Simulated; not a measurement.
# Relaxation around Ti on the Sr site in SrO

Ti on the Sr site in SrO, a crystal with space group Fm3̄m: charge state −1, in a supercell of 54 atoms whose total spin moment was set to 1 μB. The atoms were relaxed with r²SCAN.

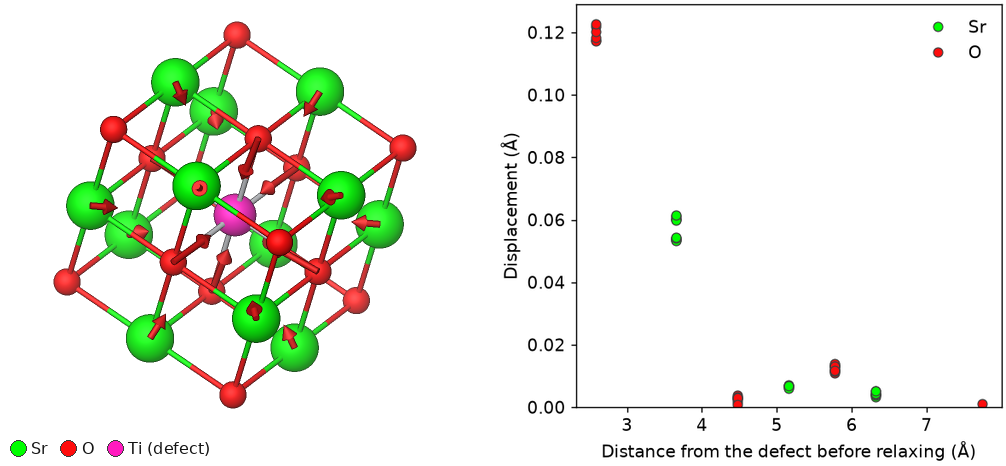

Left: the surroundings of the defect before relaxing, with arrows 12 times as long as the displacements. Right: how far each other atom moves.

The nearest neighbours of the Ti atom are six O. Their distance from it shrinks from 2.58 to 2.46 Å on average. The largest displacement of another atom is 0.12 Å; beyond 5.5 Å, half the shortest distance between a defect and its periodic image, no atom moves by more than 0.02 Å.

The run (relaxation of atoms, r2SCAN, spin-polarised, Sr26TiO27, 54 atoms, charge -1, k-mesh 1×1×1, cutoff 500 eV) took 6 min on 4 threads of Intel Xeon Platinum 8223CL at 3.00GHz (Skylake/Cascade Lake), shared host.
